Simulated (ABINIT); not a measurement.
# Nb (Im-3m) in ABINIT: single point with PBE0

Aim: the single point of Nb with PBE0.

All numbers are computed with ABINIT 10.8.3 (patched build); they aren't measurements. Logs are shortened: lines on timing, memory, paths and dates and some standing lists are left out, and cuts for length are marked. The log counts tension as positive stress, the text compression.

## 1. The crystal as given

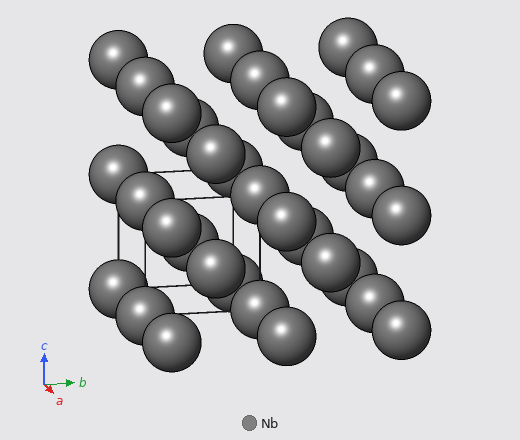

The structure, seen slightly off an axis (niobium grey).

## 2. Single point, PBE0

The input, run.abi:

```
pp_dirpath "./"
pseudos "41_Nb_13_1.5_1.7_pbe_n_v1.0.psp8"

acell 2.8820459413 2.8820459413 2.8820459413 Angstrom
rprim
    -0.5773502692     0.5773502692     0.5773502692
     0.5773502692    -0.5773502692     0.5773502692
     0.5773502692     0.5773502692    -0.5773502692
ntypat 1
znucl 41
natom 1
typat 1
xcart
     0.0000000000     0.0000000000     0.0000000000 Angstrom

ecut 707.496042 eV

kptopt 1
ngkpt 8 8 8
nshiftk 1
shiftk 0.0 0.0 0.0

ixc 41
fockdownsampling 2 2 2

nband 11
occopt 3
tsmear 0.00183747

nstep 60
toldfe 1.0e-7

iomode 3
prtwf 0
prtden 0
prteig 0
prtebands 0
```

Potentials or basis: SPMS NC PBE v1.0.

On the command line:

```sh
mpirun --bind-to none -np 4 abinit run.abi > log 2>&1
```

run.abo:

```text
.Version 10.8.3 of ABINIT
 Symmetries : space group Im -3 m (#229); Bravais cI (body-center cubic)
================================================================================
 Values of the parameters that define the memory need of the present run
     intxc =       0    ionmov =       0      iscf =       7    lmnmax =       6
     lnmax =       6     mgfft =      27  mpssoang =       3    mqgrid =    3001
     natom =       1  nloc_mem =       1    nspden =       1   nspinor =       1
    nsppol =       1      nsym =      48    n1xccc =    2501    ntypat =       1
    occopt =       3   xclevel =       2
       mpw =         802          nfft =       19683          nkpt =          29
================================================================================
================================================================================

--------------------------------------------------------------------------------
------------- Echo of variables that govern the present computation ------------
--------------------------------------------------------------------------------
 -outvars: echo values of preprocessed input variables --------
            acell      5.4462775113E+00  5.4462775113E+00  5.4462775113E+00 Bohr
              amu      9.29063800E+01
             ecut      2.60000000E+01 Hartree
 fockdownsampling           2       2       2
              ixc          41
                       outvar_i_n : Printing only first  50 k-points.
         kptrlatt        8    0    0      0    8    0      0    0    8
          kptrlen      4.35702201E+01
            natom           1
            nband          11
          nbandhf          11
            ngfft          27      27      27
             nkpt          29
           nkpthf          64
            nstep          60
             nsym          48
           ntypat           1
           occopt           3
        optforces           0
        optstress           0
           prtden           0
        prtebands           0
           prteig           0
            prtwf           0
            rprim     -5.7735026920E-01  5.7735026920E-01  5.7735026920E-01
                       5.7735026920E-01 -5.7735026920E-01  5.7735026920E-01
                       5.7735026920E-01  5.7735026920E-01 -5.7735026920E-01
          spgroup         229
           toldfe      1.00000000E-07 Hartree
           tsmear      1.83747000E-03 Hartree
            typat      1
          usefock           1
            znucl       41.00000

================================================================================

 chkinp: Checking input parameters for consistency.

================================================================================
== DATASET  1 ==================================================================

--- !DatasetInfo
iteration_state: {dtset: 1, }
dimensions: {natom: 1, nkpt: 29, mband: 11, nsppol: 1, nspinor: 1, nspden: 1, mpw: 802, }
cutoff_energies: {ecut:  26.0, pawecutdg:  -1.0, }
electrons: {nelect:   1.30000000E+01, charge:   0.00000000E+00, occopt:   3.00000000E+00, tsmear:   1.83747000E-03, }
meta: {optdriver: 0, ionmov: 0, optcell: 0, iscf: 7, paral_kgb: 0, }
...

 Exchange-correlation functional for the present dataset will be:
  PBE0 with alpha=0.25

 Real(R)+Recip(G) space primitive vectors, cartesian coordinates (Bohr,Bohr^-1):
 R(1)= -3.1444098  3.1444098  3.1444098  G(1)=  0.0000000  0.1590124  0.1590124
 R(2)=  3.1444098 -3.1444098  3.1444098  G(2)=  0.1590124  0.0000000  0.1590124
 R(3)=  3.1444098  3.1444098 -3.1444098  G(3)=  0.1590124  0.1590124  0.0000000
 Unit cell volume ucvol=  1.2435905E+02 bohr^3
 Angles (23,13,12)=  1.09471221E+02  1.09471221E+02  1.09471221E+02 degrees

 getcut: wavevector=  0.0000  0.0000  0.0000  ngfft=  27  27  27
         ecut(hartree)=     26.000   => boxcut(ratio)=   2.08288

--- Pseudopotential description ------------------------------------------------
- pspini: atom type   1  psp file is ./41_Nb_13_1.5_1.7_pbe_n_v1.0.psp8
    8   11    2    4       600   0.00000      pspcod,pspxc,lmax,lloc,mmax,r2well
    5.99000000000000    5.00000000000000    0.00000000000000   rchrg,fchrg,qchrg
     nproj     2     2     2
     extension_switch     1

   2.65634020E+02                                ecore*ucvol(ha*bohr**3)
--------------------------------------------------------------------------------

================================================================================

--- !BeginCycle
iteration_state: {dtset: 1, }
solver: {iscf: 7, nstep: 60, nline: 4, wfoptalg: 0, }
tolerances: {toldfe: 1.00E-07, }
...

     iter   Etot(hartree)      deltaE(h)  residm     vres2
 ETOT  1  -61.213000346818    -6.121E+01 1.180E-01 1.977E+02
 ETOT  2  -62.502612870445    -1.290E+00 3.281E-03 5.584E+01
 ETOT  3  -62.538551502402    -3.594E-02 1.304E-03 9.447E+00
 ETOT  4  -62.541352700918    -2.801E-03 1.095E-03 1.959E-01
 ETOT  5  -62.542283731187    -9.310E-04 1.078E-04 4.960E-02
 ETOT  6  -62.542575945487    -2.922E-04 2.933E-05 1.039E-02
 ETOT  7  -62.542609910265    -3.396E-05 7.947E-06 2.056E-03
 ETOT  8  -62.542610961958    -1.052E-06 3.524E-06 2.194E-05
 ETOT  9  -62.542606975825     3.986E-06 1.497E-06 4.370E-06
 ETOT 10  -62.542606265990     7.098E-07 1.075E-06 5.404E-07
 ETOT 11  -62.542606315314    -4.932E-08 7.061E-07 9.548E-08
 ETOT 12  -62.542606242224     7.309E-08 5.111E-07 9.060E-10

 At SCF step   12, etot is converged :
  for the second time, diff in etot=  7.309E-08 < toldfe=  1.000E-07

--- !ResultsGS
iteration_state: {dtset: 1, }
comment   : Summary of ground state results
lattice_vectors:
- [ -3.1444098,   3.1444098,   3.1444098, ]
- [  3.1444098,  -3.1444098,   3.1444098, ]
- [  3.1444098,   3.1444098,  -3.1444098, ]
lattice_lengths: [   5.44628,    5.44628,    5.44628, ]
lattice_angles: [109.471, 109.471, 109.471, ] # degrees, (23, 13, 12)
lattice_volume:   1.2435905E+02
convergence: {deltae:  7.309E-08, res2:  9.060E-10, residm:  5.111E-07, diffor:  0.000E+00, }
etotal    :  -6.25426062E+01
entropy   :   0.00000000E+00
fermie    :   4.61047129E-01
cartesian_stress_tensor: null
pressure_GPa: null
xred      :
- [  0.0000E+00,   0.0000E+00,   0.0000E+00, Nb]
cartesian_forces: null
force_length_stats: {min: null, max: null, mean: null, }
...

 Integrated electronic density in atomic spheres:
 ------------------------------------------------
 Atom  Sphere_radius  Integrated_density
    1        2.00000          9.32411045
================================================================================

 ----iterations are completed or convergence reached----

 Mean square residual over all n,k,spin=   25.773E-10; max=  51.110E-08
 reduced coordinates (array xred) for    1 atoms
       0.000000000000      0.000000000000      0.000000000000

 cartesian coordinates (angstrom) at end:
    1      0.00000000000000     0.00000000000000     0.00000000000000
 length scales=  5.446277511341  5.446277511341  5.446277511341 bohr
              =  2.882045941300  2.882045941300  2.882045941300 angstroms
 Fermi (or HOMO) energy (hartree) =   0.46105   Average Vxc (hartree)=  -0.37104
 Eigenvalues (hartree) for nkpt=  29  k points:
 kpt#   1, nband= 11, wtk=  0.00195, kpt=  0.0000  0.0000  0.0000 (reduced coord)
  -1.68452   -0.72350   -0.72350   -0.72350    0.20235    0.50408    0.50408    0.50408
   0.63297    0.63297    1.04205
      occupation numbers for kpt#   1
   2.00000    2.00000    2.00000    2.00000    2.00000    0.00000    0.00000    0.00000
   0.00000    0.00000    0.00000
 prteigrs : prtvol=0 or 1, do not print more k-points.

--- !EnergyTerms
iteration_state     : {dtset: 1, }
comment             : Components of total free energy in Hartree
kinetic             :  1.76378927317287E+01
hartree             :  7.60460062395260E+00
xc                  : -1.16349516917576E+01
Ewald energy        : -4.88987198367939E+01
psp_core            :  2.13602477248976E+00
local_psp           : -3.40351968255815E+01
non_local_psp+x     :  4.64787971184515E+00
internal            : -6.25424705141168E+01
'-kT*entropy'       : -1.35728107544672E-04
total_energy        : -6.25426062422244E+01
...

--- !EnergyTermsDC
iteration_state     : {dtset: 1, }
comment             : '"Double-counting" decomposition of free energy'
band_energy         : -5.91917376064012E+00
Ewald energy        : -4.88987198367939E+01
psp_core            :  2.13602477248976E+00
xc_dc               : -9.86059654622453E+00
internal            : -6.25424653711688E+01
'-kT*entropy'       : -1.35728107544672E-04
total_energy_dc     : -6.25426010992763E+01
...

== END DATASET(S) ==============================================================
================================================================================

 -outvars: echo values of variables after computation  --------
            acell      5.4462775113E+00  5.4462775113E+00  5.4462775113E+00 Bohr
           etotal     -6.2542606242E+01
            fcart      9.9999999999E+99  9.9999999999E+99  9.9999999999E+99
            rprim     -5.7735026920E-01  5.7735026920E-01  5.7735026920E-01
                       5.7735026920E-01 -5.7735026920E-01  5.7735026920E-01
                       5.7735026920E-01  5.7735026920E-01 -5.7735026920E-01
           strten      9.9999999999E+99  9.9999999999E+99  9.9999999999E+99
                       9.9999999999E+99  9.9999999999E+99  9.9999999999E+99
 Calculation completed.
```

Wall time 4.9 min (4 MPI ranks of Arm Neoverse V1, shared host); peak memory 0.28 GiB.

Results:

```yaml
Free_energy: -1701.8710 eV
Band_gap_on_the_k_mesh: none (metal or under the smearing width)
Valence_electrons_inside_the_program's_atomic_spheres: Nb 9.32 (radii [1.0584] Å)
```

Levels at points of the mesh, in eV from the Fermi level:
```csv
k point,band 4,band 5,band 6,band 7,band 8,band 9
"(0.00, 0.00, 0.00)",-32.23,-7.04,1.17,1.17,1.17,4.68
"(0.50, 0.00, 0.00)",-32.24,-4.42,-1.96,2.60,4.68,5.35
"(0.50, 0.50, 0.50)",-33.18,-4.28,-4.28,6.98,6.98,6.98
```

Caveat: the potentials were made for another functional, which shifts forces and pressure.
